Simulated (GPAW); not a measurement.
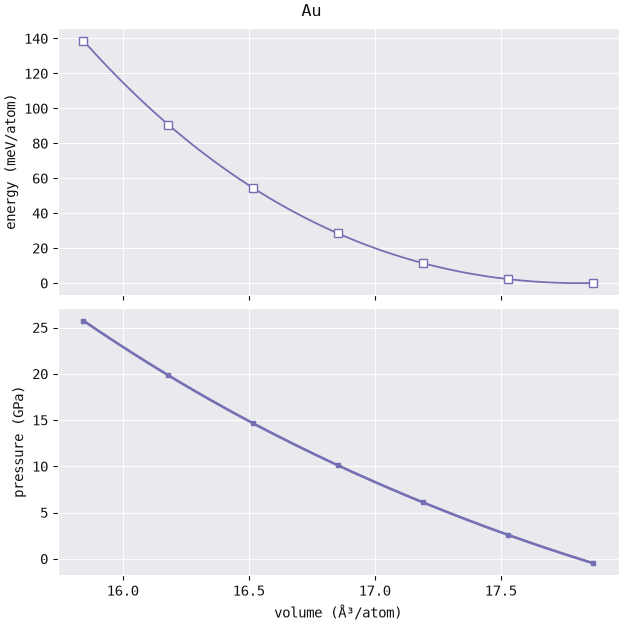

Caption: Energy and pressure against volume for Au, space group Fm-3m (No. 225).

A third-order Birch–Murnaghan fit gives V0 = 17.82 Å³/atom, B0 = 154 GPa and B′ = 6.2. The energy falls from 139 meV/atom at volume 15.84 Å³/atom to 0 meV/atom at 17.87 Å³/atom. The pressure falls from 25.75 GPa at volume 15.84 Å³/atom to −0.48 GPa at 17.87 Å³/atom, and changes sign near 17.81 Å³/atom.

Method: PAW DFT in plane waves, on a grid or in atomic orbitals, no spin polarisation; energies at scaled volumes of the given cell, shape and fractions fixed, counted from the fit's minimum, third-order Birch-Murnaghan fit (GPAW 26.7.0). Level: r2SCAN.

k mesh 11×11×11; occupations Fermi–Dirac; smearing width 0.05 eV; potentials GPAW PAW data sets (gpaw data 1.2.1); wave cutoff 600 eV; program settings basis pw.

Cell as given: a = 2.878 Å, b = 2.878 Å, c = 2.878 Å, α = 60.00°, β = 60.00°, γ = 60.00°; 1 atom.

Caveats: the fit and the printed pressures don't fully agree, or the minimum lies near the end of the range; spin-orbit coupling left out, heavy elements.

The r2SCAN equation of state behind this took 2.5 min (wall time) on one thread of Intel Xeon 6975P-C (Granite Rapids). The host was shared with other jobs, which can slow a run.
